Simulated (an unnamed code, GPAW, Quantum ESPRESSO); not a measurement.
# Simulated XPS, UPS and emission spectra of BaS, part 7 of 7

Wanted: projected DOS of BaS, weighted into photoemission and X-ray emission spectra, at several levels of theory.

From the literature, measured:
- Band energy, S L2,3 X-ray emission energy of the feature assigned to Ba 5p-derived bands, absolute emission energy (not referenced to the valence band maximum): 147.1 eV (soft X-ray emission spectroscopy; commercial 99.7% powder pressed on carbon tape, handled without air exposure; Additional feature in core-level emission, assigned to Ba 5p by aligning calculated and experimental energy scales; absolute energy includes S 2p core level, spin-orbit component not stated). “Satellite-Dominated Sulfur L2,3 X-ray Emission of Alkaline Earth Metal Sulfides”, 2023, pmc:9909793.

unnamed code, Quantum ESPRESSO 7.5 and GPAW 26.7.0; DFT, PBEsol, plane-wave PAW, default files, scalar-relativistic (the session's first sound run).

So far, gap on the path (eV): step 2 (the base run, PBEsol) 2.08; step 3 (with spin–orbit coupling, PBEsol spin-orbit) 2.04; step 4 (with LDA) 2.01; step 8 (Quantum ESPRESSO: bands) 2.06.

### Step 9. The same cell in GPAW

This step: DFT, PBEsol, PAW datasets of GPAW, plane waves, scalar-relativistic (GPAW 26.7.0).

GPAW, with its own PAW datasets and plane waves, is a further check on the main run's cell.

run.py reads:

```python
import json
import numpy as np
from ase import Atoms
from ase.parallel import paropen
from gpaw import GPAW, PW, FermiDirac, Mixer, MixerDif, setup_paths

setup_paths.insert(0, '.')
atoms = Atoms(['Ba', 'S'],
              cell=[[0.0, 3.19375, 3.19375], [3.19375, 0.0, 3.19375], [3.19375, 3.19375, 0.0]],
              scaled_positions=[[0.0, 0.0, 0.0], [0.5, 0.5, 0.5]],
              pbc=(True, True, True))
params = dict(mode=PW(420),
              xc='PBEsol',
              kpts={'size': (8, 8, 8), 'gamma': True},
              occupations=FermiDirac(0.02),
              nbands=-8,
              maxiter=200,
              txt='gs.txt')
atoms.calc = calc = GPAW(**params)
atoms.get_potential_energy()
ef = calc.get_fermi_level()
nk, ns = len(calc.get_ibz_k_points()), calc.get_number_of_spins()
out = dict(free=atoms.get_potential_energy(force_consistent=True), ef=ef, nel=calc.get_number_of_electrons(), cell=atoms.cell[:], frac=atoms.get_scaled_positions(wrap=False),
           eig=[[calc.get_eigenvalues(k, s) for k in range(nk)] for s in range(ns)], forces=atoms.get_forces(apply_constraint=False))
dense = calc.fixed_density(kpts={'size': (12, 12, 12), 'gamma': True}, txt='dos.txt')
out['eig_dense'] = [[dense.get_eigenvalues(k, s) for k in range(len(dense.get_ibz_k_points()))] for s in range(ns)]
dos = dense.dos(shift_fermi_level=False)
e = ef + np.arange(-30, 12, 0.05)
out['e'], out['dos'] = e - ef, dos.raw_dos(e, width=0.1)
kpts = [[0.0, 0.0, 0.0], [0.033333, 0.0, 0.033333], [0.066667, 0.0, 0.066667], [0.1, 0.0, 0.1], ..., [0.5, 0.0, 0.5]]  # list cut here
bands = calc.fixed_density(kpts=kpts, symmetry='off', txt='bands.txt', convergence={'bands': -2})
out['band_e'] = [[bands.get_eigenvalues(k, s) for k in range(len(kpts))] for s in range(ns)]
with paropen('out.json', 'w') as f:
    json.dump(out, f, default=lambda a: a.tolist())
```

Launch:

```
$ gpaw-setup -f PBEsol Ba > setup.log
$ gpaw-setup -f PBEsol S > setup.log
$ OMP_NUM_THREADS=1 mpirun -n 4 gpaw python run.py > run.log
```

Numbers of over 12 decimals in the logs are rounded to 6 here.

Output:

```text
__  _  _
 | _ |_)|_||  |
 |__||  | ||/\| - 26.7.0

units:  Angstrom and eV
cores:  4
OpenMP: True

Versions:

Paths:

Git-hashes:

OMP_NUM_THREADS: 1

Environment variables:
  GPAW_CPUPY:          False
  GPAW_DEBUG:          False
  GPAW_MPI_BACKEND:    cgpaw
  GPAW_MPI_OPTIONS:    None
  GPAW_NO_C_EXTENSION: False
  GPAW_NO_GPU_MPI:     False
  GPAW_TRACE:          False
  GPAW_USE_GPUS:       False

Input parameters:
  mode=PW(ecut=420.0),
  kpts=MonkhorstPack(size=(8, 8, 8), gamma=True),
  maxiter=200,
  nbands=-8,
  occupations=Occupations(name='fermi-dirac', width=0.02, fixmagmom=False),
  xc=XC(name='PBEsol')

Diagonalizing LCAO Hamiltonian
Converting LCAO to pw mode

                 S

       Ba

Atoms  # Å, Bohr magnetons
|   | symbol |        x |        y |        z |    initial magnetic moments |
|---|--------|----------|----------|----------|-----------------------------|
| 0 |     Ba | 0.000000 | 0.000000 | 0.000000 | ( 0.0000,  0.0000,  0.0000) |
| 1 |      S | 3.193750 | 3.193750 | 3.193750 | ( 0.0000,  0.0000,  0.0000) |

Unit cell  # Å
| periodic |        x |        y |        z |  lengths |    angles |
|----------|----------|----------|----------|----------|-----------|
|      yes | 0.000000 | 3.193750 | 3.193750 | 4.516645 | 60.000000 |
|      yes | 3.193750 | 0.000000 | 3.193750 | 4.516645 | 60.000000 |
|      yes | 3.193750 | 3.193750 | 0.000000 | 4.516645 | 60.000000 |

Number of symmetries: 48
Symmetry operations  # r_c * U_cc + t_c -> r_c
|    | kind |            matrix            |
|----|------|------------------------------|
|  0 |  σ   |  1, 0, 0,  1, 0,-1,  1,-1, 0 |
|  1 |  C2  |  1, 0, 0,  1,-1, 0,  1, 0,-1 |
|  2 |  E   |  1, 0, 0,  0, 1, 0,  0, 0, 1 |
|  3 |  σ   |  1, 0, 0,  0, 0, 1,  0, 1, 0 |
|  4 |  C4  |  1, 0,-1,  1, 0, 0,  1,-1, 0 |
|  5 |  S6  |  1, 0,-1,  1,-1, 0,  1, 0, 0 |
|  6 |  σ   |  1, 0,-1,  0, 1,-1,  0, 0,-1 |
|  7 |  C3  |  1, 0,-1,  0, 0,-1,  0, 1,-1 |
|  8 |  S6  |  1,-1, 0,  1, 0, 0,  1, 0,-1 |
|  9 |  C4  |  1,-1, 0,  1, 0,-1,  1, 0, 0 |
| 10 |  C3  |  1,-1, 0,  0,-1, 1,  0,-1, 0 |
| 11 |  σ   |  1,-1, 0,  0,-1, 0,  0,-1, 1 |
| 12 |  σ   |  0, 1, 0,  1, 0, 0,  0, 0, 1 |
| 13 |  C4  |  0, 1, 0,  0, 1,-1, -1, 1, 0 |
| 14 |  C3  |  0, 1, 0,  0, 0, 1,  1, 0, 0 |
| 15 |  S6  |  0, 1, 0, -1, 1, 0,  0, 1,-1 |
| 16 |  C2  |  0, 1,-1,  1, 0,-1,  0, 0,-1 |
| 17 |  σ   |  0, 1,-1,  0, 1, 0, -1, 1, 0 |
| 18 |  S4  |  0, 1,-1,  0, 0,-1,  1, 0,-1 |
| 19 |  C4  |  0, 1,-1, -1, 1, 0,  0, 1, 0 |
| 20 |  C3  |  0, 0, 1,  1, 0, 0,  0, 1, 0 |
| 21 |  σ   |  0, 0, 1,  0, 1, 0,  1, 0, 0 |
| 22 |  S6  |  0, 0, 1,  0,-1, 1, -1, 0, 1 |
| 23 |  C4  |  0, 0, 1, -1, 0, 1,  0,-1, 1 |
| 24 |  S4  |  0, 0,-1,  1, 0,-1,  0, 1,-1 |
| 25 |  C3  |  0, 0,-1,  0, 1,-1,  1, 0,-1 |
| 26 |  C2  |  0, 0,-1,  0,-1, 0, -1, 0, 0 |
| 27 |  S6  |  0, 0,-1, -1, 0, 0,  0,-1, 0 |
| 28 |  S4  |  0,-1, 1,  1,-1, 0,  0,-1, 0 |
| 29 |  C4  |  0,-1, 1,  0, 0, 1, -1, 0, 1 |
| 30 |  C2  |  0,-1, 1,  0,-1, 0,  1,-1, 0 |
| 31 |  σ   |  0,-1, 1, -1, 0, 1,  0, 0, 1 |
| 32 |  C3  |  0,-1, 0,  1,-1, 0,  0,-1, 1 |
| 33 |  S6  |  0,-1, 0,  0, 0,-1, -1, 0, 0 |
| 34 |  S4  |  0,-1, 0,  0,-1, 1,  1,-1, 0 |
| 35 |  C2  |  0,-1, 0, -1, 0, 0,  0, 0,-1 |
| 36 |  C2  | -1, 1, 0,  0, 1, 0,  0, 1,-1 |
| 37 |  S6  | -1, 1, 0,  0, 1,-1,  0, 1, 0 |
| 38 |  S4  | -1, 1, 0, -1, 0, 1, -1, 0, 0 |
| 39 |  C3  | -1, 1, 0, -1, 0, 0, -1, 0, 1 |
| 40 |  S6  | -1, 0, 1,  0, 0, 1,  0,-1, 1 |
| 41 |  C2  | -1, 0, 1,  0,-1, 1,  0, 0, 1 |
| 42 |  C3  | -1, 0, 1, -1, 1, 0, -1, 0, 0 |
| 43 |  S4  | -1, 0, 1, -1, 0, 0, -1, 1, 0 |
| 44 |  C2  | -1, 0, 0,  0, 0,-1,  0,-1, 0 |
| 45 |  i   | -1, 0, 0,  0,-1, 0,  0, 0,-1 |
| 46 |  σ   | -1, 0, 0, -1, 1, 0, -1, 0, 1 |
| 47 |  C2  | -1, 0, 0, -1, 0, 1, -1, 1, 0 |

BZ-sampling:
  Number of BZ points: 512
  Number of IBZ points: 29

  Monkhorst-Pack size: [8, 8, 8]
  Monkhorst-Pack shift: [0.0625, 0.0625, 0.0625]

K-points  # in reciprocal-cell coordinates
|     |                                coordinates |     weight |
|-----|--------------------------------------------|------------|
|   0 | (  0.00000000,   0.00000000,   0.00000000) | 0.00195312 |
|   1 | (  0.12500000,   0.12500000,   0.00000000) | 0.01171875 |
|   2 | (  0.12500000,   0.12500000,   0.12500000) | 0.01562500 |
|   3 | (  0.25000000,   0.12500000,   0.12500000) | 0.02343750 |
|   4 | (  0.25000000,   0.25000000,   0.00000000) | 0.01171875 |
|   5 | (  0.25000000,   0.25000000,   0.12500000) | 0.04687500 |
|   6 | (  0.25000000,   0.25000000,   0.25000000) | 0.01562500 |
|   7 | (  0.37500000,   0.25000000,  -0.37500000) | 0.04687500 |
|   8 | (  0.37500000,   0.25000000,   0.12500000) | 0.04687500 |
|   9 | (  0.37500000,   0.25000000,   0.25000000) | 0.04687500 |
| ... |                                            |            |
|  28 | (  0.50000000,   0.50000000,   0.50000000) | 0.00781250 |

Plane wave coefficients: 1288
Cutoff: 420.0 eV

Spin-components: 1 (collinear spins)
Bands:           16
Projectors:      11
Spin-degeneracy: 2
Datatype:        complex128

  Storage: CPU
  Wave functions: 9_228_032 bytes (2_307_008 per core)
  Projectors: 12_688_544 bytes (3_172_136 per core)

Parallelization:
  kpt:    4
  domain: 1
  band:   1

Density:
  Valence electrons: 16.0
  Components: 1
  Grid points: [24 24 24]
  Charge: 0.0  # |e|

Potential:
  Grid points: [24 24 24]

species:
  Ba:
    name:    Barium
    Z:       56.0
    valence: 10
    core:    46
    charge:  0.0  # [|e|]
    compensation charges:
      type: gauss
      rc: 0.37  # [Å]
      lmax: 2
    cutoffs:
      filter: 2.06  # [Å]
      core: 2.33  # [Å]
    projectors
    | kind |    occ | energy [eV] | rcut [Å] |
    |------|--------|-------------|----------|
    |   5s |  2.000 |     -33.673 |    1.164 |
    |   6s |  2.000 |      -3.245 |    1.164 |
    |   5p |  6.000 |     -18.749 |    1.164 |
    |    p |        |       0.000 |    1.164 |
    |    d |        |       0.000 |    1.164 |
    |    d |        |      27.211 |    1.164 |

    Using partial waves for Ba as LCAO basis

  S:
    name:    Sulfur
    Z:       16.0
    valence: 6
    core:    10
    charge:  0.0  # [|e|]
    compensation charges:
      type: gauss
      rc: 0.24  # [Å]
      lmax: 2
    cutoffs:
      filter: 1.77  # [Å]
      core: 1.66  # [Å]
    projectors
    | kind |    occ | energy [eV] | rcut [Å] |
    |------|--------|-------------|----------|
    |   3s |  2.000 |     -17.192 |    0.974 |
    |   3p |  4.000 |      -6.978 |    0.979 |
    |    s |        |      10.020 |    0.974 |
    |    p |        |      20.234 |    0.979 |
    |    d |        |       0.000 |    0.900 |

    Using partial waves for S as LCAO basis

Reference energy: -232030.927357  # eV

eigensolver:
  PPCG
  Converge bands: occupied
  niter=2

density mixing:
  MSR1-Mixer
  Pratt-step length: 0.05
  Maximum mixing coefficient: 0.75
  Old densities: 10
  SVD Regularization: 0.005
  Good broyden scale: 1.0
  Trust region scale: 1.0
  Backstep threshold: 4.0
  History deletion threshold: 6.0
  Fourier metric: weight=20.0, sigma=0.015

occupation numbers:
  Fermi-Dirac:
    width: 0.0200  # eV

poisson solver:
  ecut: 3360.0  # eV

xc functional:
  name: PBEsol with 2 nearest neighbor stencil

convergence criteria:
- Maximum [total energy] change in last 3 cyles: 0.0005 eV / valence electron
- Maximum integral of absolute [dens]ity change: 0.0001 electrons / valence electron
- Maximum integral of absolute [eigenst]ate change: 4e-08 eV^2 / valence electron
maximum number of iterations: 200

SCF iterations
|iter     |      energy | eigst |  dens |
|---------|-------------|-------|-------|
|iter:   1|  -11.078056 | -0.26 |       |
|iter:   2|  -10.994321 | -2.13 | -1.05 |
|iter:   3|  -10.678909 | -1.97 | -1.10 |
|iter:   4|  -10.678675 | -3.49 | -1.56 |
|iter:   5|  -10.680041c| -4.08 | -1.94 |
|iter:   6|  -10.680111c| -5.32 | -2.83 |
|iter:   7|  -10.680113c| -7.22 | -3.58 |
|iter:   8|  -10.680113c| -8.10c| -3.99 |
|iter:   9|  -10.680113c| -9.09c| -5.36c|

Converged in 9 steps
Energy contributions relative to reference atoms: (reference = -232030.927357)

Energy contributions:
  Kinetic:           9.305593
  Coulomb:          -8.216776
  Zero:             -0.054754
  External:          0.000000
  Xc:              -11.714177
  Entropy:          -0.000000
  Spinorbit:         0.000000
  ----------------------------
  Free energy:     -10.680113
  Extrapolated:    -10.680113

dipole moment: (-38.599234, -38.599234, -38.599234)  # |e|*Ang

Fermi level: 5.928
Eigenvalues  # (at kpt = [0.000, 0.000, 0.000])
| band index |      eig [eV] | occ [0-2] |
|------------|---------------|-----------|
|          0 |       -21.248 |     2.000 |
|          1 |        -6.320 |     2.000 |
|          2 |        -6.320 |     2.000 |
|          3 |        -6.320 |     2.000 |
|          4 |        -5.588 |     2.000 |
|          5 |         4.745 |     2.000 |
|          6 |         4.745 |     2.000 |
|          7 |         4.745 |     2.000 |
|          8 |         8.177 |     0.000 |
|          9 |         8.552 |     0.000 |
|         10 |         8.552 |     0.000 |
|         11 |         8.552 |     0.000 |
|         12 |         9.501 |     0.000 |
|         13 |         9.501 |     0.000 |
|         14 |        13.160 |     0.000 |
|         15 |        19.479 |     0.000 |

Gap: 2.008 eV
Transition (v -> c):
  (s=0, k=0, n=7, [0.00, 0.00, 0.00]) -> (s=0, k=24, n=8, [0.50, 0.50, 0.00])
Direct/indirect transitions are different
Direct gap: 2.142 eV
Transition at: (s=0, k=24, n=7, [0.50, 0.50, 0.00])

Forces  # eV/Ang
|        x |       y |       z |
|----------|---------|---------|
|  0.00000 | 0.00000 | 0.00000 |  # Ba   0
| -0.00000 | 0.00000 | 0.00000 |  # S    1

```

Numbers from this step:

```
free energy                  : -10.68 eV
Fermi energy                 : 5.928 eV
gap on the path              : 2.008 eV
least direct gap on the path : 2.142 eV
gap from the DOS mesh        : 2.008 eV
```

The electronic bands at the labelled points (eV, zero at the valence-band maximum; v1 is the highest filled band, c1 the lowest empty one):

| point | v4 | v3 | v2 | v1 | c1 | c2 | c3 | c4 |
| --- | --- | --- | --- | --- | --- | --- | --- | --- |
| Γ | -10.33 | 0.00 | 0.00 | 0.00 | 3.43 | 3.81 | 3.81 | 3.81 |
| X | -10.24 | -0.53 | -0.13 | -0.13 | 2.01 | 5.92 | 5.95 | 7.51 |
| U | -9.73 | -0.96 | -0.61 | -0.54 | 3.20 | 5.88 | 6.56 | 6.73 |
| jump to K | -9.73 | -0.96 | -0.61 | -0.54 | 3.20 | 5.88 | 6.56 | 6.73 |
| Γ | -10.33 | 0.00 | 0.00 | 0.00 | 3.43 | 3.81 | 3.81 | 3.81 |
| L | -9.07 | -1.97 | -1.09 | -1.09 | 5.49 | 5.51 | 6.29 | 6.29 |
| W | -9.68 | -1.13 | -0.50 | -0.50 | 4.20 | 4.20 | 6.26 | 6.82 |
| X | -10.24 | -0.53 | -0.13 | -0.13 | 2.01 | 5.92 | 5.95 | 7.51 |

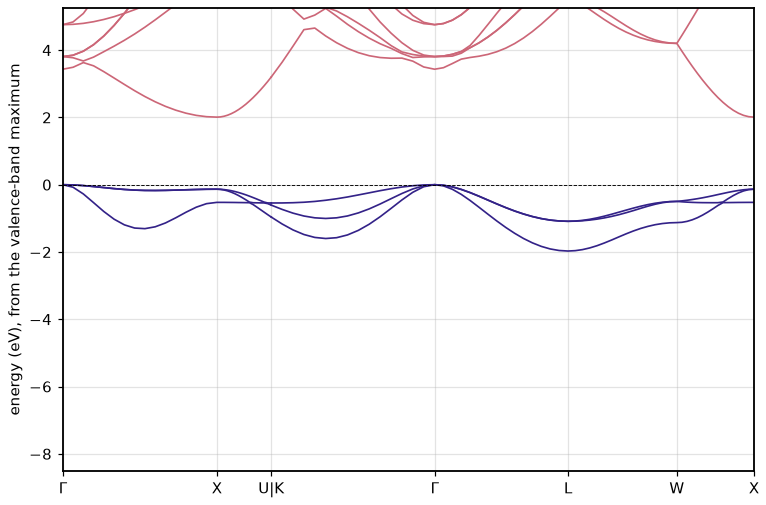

Electronic bands along the path; lines of filled and empty bands in two colours.

The DOS has structure finer than the step of the table below, so its rows give means over 1 eV, whole bins alone (the curve runs from -13.4 to 7.98 eV). Peaks (eV: height): -11.9: 4.04, -11.2: 12.6, -9.5: 3.29, -0.6: 6.08, 6.1: 3.76.

DOS against E, zero at the valence-band maximum; means over each step:

| E (eV) | DOS (states/eV/cell) |
| --- | --- |
| -12 | 2.01 |
| -11 | 3.99 |
| -10 | 1.13 |
| -9 | 0.872 |
| -8 | 0 |
| -7 | 0 |
| -6 | 0 |
| -5 | 0 |
| -4 | 0 |
| -3 | 0 |
| -2 | 0.558 |
| -1 | 4.02 |
| 0 | 1.42 |
| 1 | 0 |
| 2 | 0.119 |
| 3 | 0.662 |
| 4 | 1.35 |
| 5 | 2.02 |
| 6 | 3.11 |
| 7 | 2.42 |

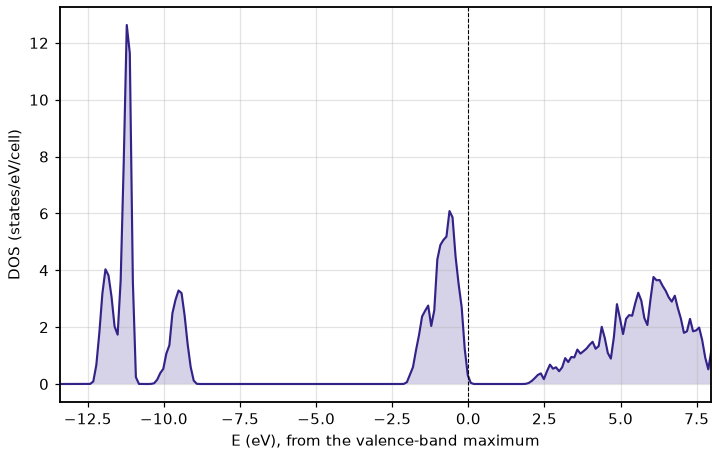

DOS against E.

### Step 10. The programs side by side

Each program ran the same cell and functional with its own potentials and basis. Levels are from each run's zero of energy.

| quantity | unnamed code | QE | GPAW |
| --- | --- | --- | --- |
| gap on the path (eV) | 2.08 | 2.06 | 2.01 |

### Step 11. Summary of results

* least gap on the mesh and the path: 2.08 eV
* strongest listed peak within 13 eV of the zero, at 1486.7 eV: 11.1 eV binding, mostly Ba 5p
* strongest listed peak within 13 eV of the zero, at 21.2 eV: 0.5 eV binding, mostly S 3p
* PBEsol (2.1 s on 4 threads): gap 2.08 eV, highest Al Kα peak within 13 eV at 11.1 eV (Ba 5p)
* spin–orbit (16 s on 4 threads): gap 2.04 eV, highest Al Kα peak within 13 eV at 10.6 eV (Ba 5p)
* LDA (2.1 s on 4 threads): gap 2.01 eV, highest Al Kα peak within 13 eV at 11.2 eV (Ba 5p)
* qe: gap 2.06 eV, highest Al Kα peak within 13 eV at 11.1 eV (Ba 5p)

What this shows: BaS is an insulator or semiconductor at the base level (gap 2.08 eV), and its valence spectrum changes with photon energy as the shells' cross sections do. At 1486.7 eV the valence spectrum has its highest listed peaks within 13 eV at 9.5 eV (S 3s) and 11.1 eV (Ba 5p). The shell named is the one with most of the intensity, cross sections included, not always the one with most states there. In the main run, from 1486.7 eV towards hard X-rays the Ba 5s share grows by 15 points, as its cross section falls more slowly with photon energy than those of the shells it gains on. With spin-orbit coupling on, the gap on the path moves from 2.08 to 2.04 eV. With LDA, the gap on the path moves from 2.08 to 2.01 eV. The plane-wave programs agree on the gap on the path to 0.07 eV. No difference from the measured values is worked out, since they weren't matched one to one with these outputs. At 21.2 eV the area is led by S 3p (100 %), at 8047.8 eV by Ba 5p (53 %), a shell that the model's window at 21.2 eV leaves out. These are Kohn–Sham levels; self-energy shifts and satellites are missing. Each run has its own recipe for the spectra (widths, photon energies, in some runs the light), so peak heights and places can differ between runs for that reason too. Semilocal Kohn–Sham gaps are too small as a rule.

[Logs are printed without paths, hosts, clocks, repeated set-up lines and the standing remarks that a program may print on its own settings, such as how far it seeks lower states.]

[Hosts, paths, dates, database ids (printed as entryN), source tags and the programs' standing remarks are cut or masked in the printed files.]

[Maps of the electrostatic potential energy from the unnamed code leave out the sawtooth potential of an applied field or a dipole correction, so their vacuum need not be flat; work functions include it.]

[Peak lists hold at most the 14 tallest peaks of each spectrum; further lines can be left out.]
